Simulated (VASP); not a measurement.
# Which axis? Three views of SnF₄

SnF₄, tetragonal, space group I4/mmm (No. 139), with a = 4.106 Å and c = 8.014 Å. The picture shows the structure after relaxing cell and atoms with PBEsol in VASP.

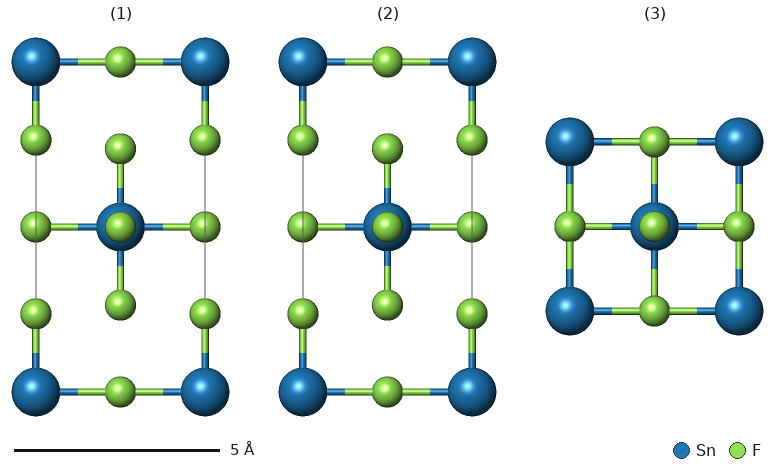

**Which panel looks down c?** Panel (3). Down c the outline of a tetragonal cell is a square, 4.11 Å on a side. The other two show rectangles of 4.11 by 8.01 Å.

Atoms that lie behind one another merge in such a view: the 31 balls drawn show at 15 places down a, 15 places down b and 9 places down c.

Run time: 1.7 min on 8 MPI ranks of Intel Xeon 6975P-C (Granite Rapids), shared host (VASP, cell relaxation, PBEsol, SnF4, 5 atoms, k-mesh 10×10×10, cutoff 520 eV).
